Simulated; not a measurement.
# Phonons of LaIrSi₃

LaIrSi₃, tetragonal, space group I4mm (No. 107), with a = 4.255 Å and c = 9.812 Å. Frequencies computed with PBEsol by density-functional perturbation theory on 4 × 4 × 4 wavevectors (a plane-wave cutoff of 420 eV and 12 × 12 × 12 k-points), at the computed lattice constants. The density of states beside it is slightly smoothed. Dots mark the points of the path between which the lines are smooth curves.

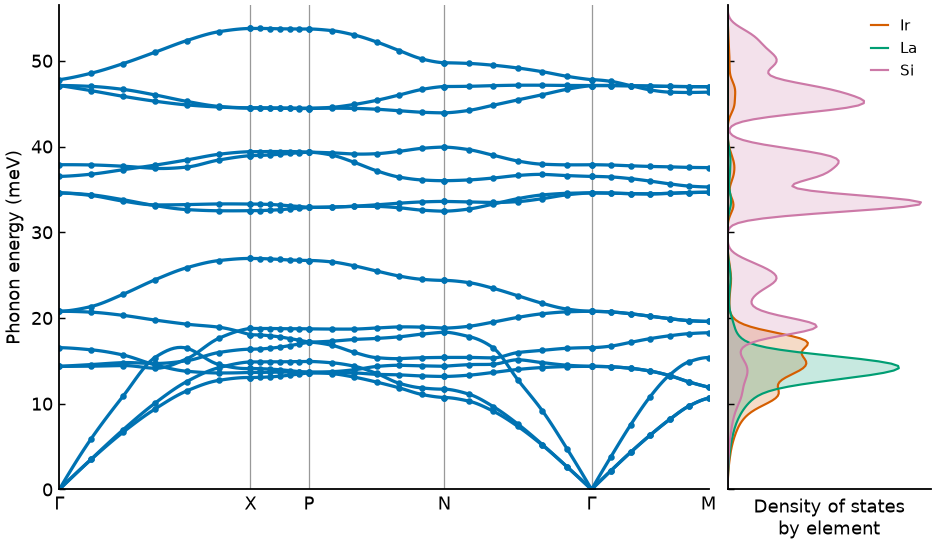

The primitive cell holds five atoms, which makes 15 branches: three acoustic ones and 12 optical ones. The highest frequency on these lines is 53.8 meV, at X. Between 26.9 and 32.5 meV there are no modes; this gap parts the lower 8 branches from the upper 7. Along Γ–M, for example, the two lowest branches coincide: they are the transverse acoustic pair, which reaches 10.7 meV at M. At 300 K the thermal energy kT corresponds to 25.9 meV; the harmonic heat capacity then reaches 90 % of the classical 3R per mole of atoms. The zero-point energy comes to 41 meV per atom.

The run (DFPT phonons and electron-phonon coupling, PBEsol, LaSi3Ir, 5 atoms, k-mesh 12×12×12, cutoff 420 eV, q-mesh 4×4×4, dense mesh 20×20×20) took 4.3 min on 1 × NVIDIA GB200 with 16 threads of Arm Neoverse V2, shared host.
